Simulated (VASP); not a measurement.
# Magnetic order in a calculation of V₄GeS₈

V₄GeS₈ (space group Imm2, No. 44). Collinear spins, PBE+U in VASP. Red arrows stand for moments up, blue ones for moments down; the arrows' direction in space is only a way to draw them. Other atoms are drawn small. Thin lines mark a cell that repeats in the calculation.

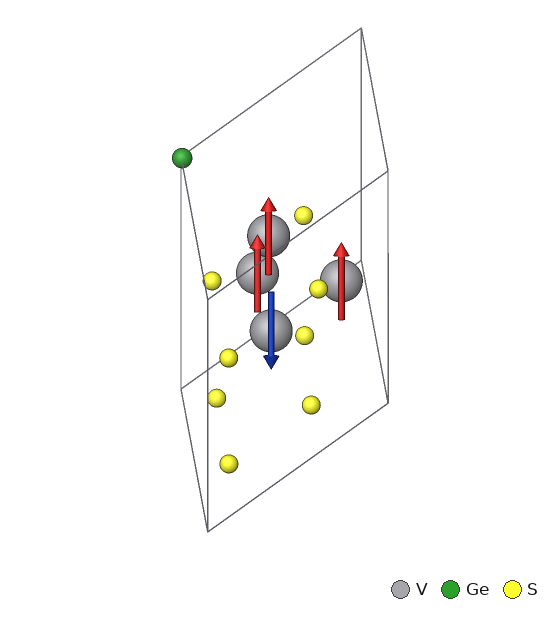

The V atoms carry 1.44 to 1.91 μB each, as VASP attributes them to the atoms. Weaker moments, up to 0.12 μB on S, have no arrow. The moments don't cancel: 2.06 μB remain in this cell. Whether this order is the lowest in energy takes runs of other orders to tell.

Run time: 11 min on 4 MPI ranks of AMD EPYC 7R43 (Zen 3), shared host (VASP, SCF, PBE+U, spin-polarised, V4GeS8, 13 atoms, k-mesh 6×6×6, cutoff 380 eV).
